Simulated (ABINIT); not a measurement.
System: GaSb, space group F-43m (No. 216).

Input of the run:
```
import json, os
import numpy as np
from ase.eos import EquationOfState
from ase.units import GPa
from ase.calculators.mixing import SumCalculator
from dftd4.ase import DFTD4
from ase.calculators.abinit import Abinit, AbinitProfile
from ase import Atoms

atoms = Atoms(['Sb', 'Ga'],
              cell=[[0.0, 3.059, 3.059], [3.059, 0.0, 3.059], [3.059, 3.059, 0.0]],
              scaled_positions=[[0.75, 0.75, 0.75], [0.0, 0.0, 0.0]],
              pbc=True)

profile = AbinitProfile(command='abinit', pp_paths=[os.path.abspath('pseudos')])
params = dict(
    pps='pawxml', xc='PBE',
    ecut=462.5936,
    pawecutdg=925.1871,
    pawxcdev=0,
    kptopt=1,
    ngkpt=[8, 8, 8],
    nshiftk=1,
    shiftk=[0.0, 0.0, 0.0],
    ixc=15,
    nband=18,
    occopt=3,
    tsmear=0.05,
    nstep=100,
    tolvrs=1e-09,
    prtwf=0,
    prtden=0,
)

cell0 = atoms.cell.copy()
volumes, energies = [], []
for i, x in enumerate([0.94, 0.96, 0.98, 1.0, 1.02, 1.04, 1.06]):
    atoms.set_cell(cell0 * x ** (1 / 3), scale_atoms=True)
    atoms.calc = SumCalculator([Abinit(profile=profile, directory=f'v{i}', **params), DFTD4(method='rpbe')])
    volumes.append(atoms.get_volume() / len(atoms))
    dft, disp = atoms.calc.mixer.calcs
    energies.append((dft.get_property('free_energy', atoms) + disp.get_property('energy', atoms)) / len(atoms))
    print(f'{x:5.2f} {volumes[-1]:10.5f} A^3/atom {energies[-1]:14.6f} eV/atom', flush=True)
    json.dump(dict(volumes=volumes, energies=energies), open('results.json', 'w'))
v0, e0, b0 = EquationOfState(volumes, energies, eos='vinet').fit()
print(f'V0 {v0:.4f} A^3/atom  E0 {e0:.6f} eV/atom  B0 {b0 / GPa:.2f} GPa')
```

Launched with:
```bash
python run.py
```

Calculation (ABINIT 10.8.3): plane-wave DFT, no spin polarisation; energies at scaled volumes of the given cell, shape and fractions fixed, counted from the fit's minimum, third-order Birch-Murnaghan fit. Level: RPBE with D4.

k mesh 8×8×8; occupations Fermi–Dirac; smearing width 0.05 eV; potentials JTH PAW PBE v2.0; wave cutoff 462.6 eV; program settings ecut fine grid 925.187 eV.

Describe the result: the energy against volume. The volume takes the values 26.91, 27.48, 28.05, 28.62, 29.20, 29.77, 30.34 Å³/atom.

A third-order Birch–Murnaghan fit gives V0 = 28.06 Å³/atom, B0 = 53.3 GPa and B′ = 5.2. The energy is 8.65 meV/atom at volume 26.91 Å³/atom and 26.20 meV/atom at 30.34 Å³/atom; the lowest computed point is at volume 28.05 Å³/atom (−0.06 meV/atom), and no other minimum shows.

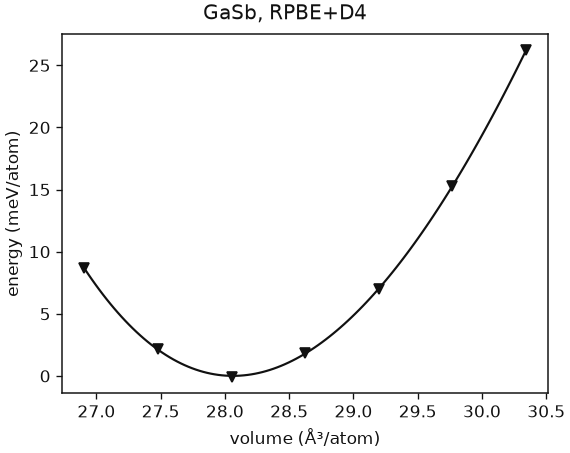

Note: pressures at fixed basis lie under the slope of the energies.

Timing: the RPBE+D4 equation of state behind this (2 atoms in its input) needed 3.1 min of wall time on one thread of Arm Neoverse V1. The host was shared with other jobs, which can slow a run.
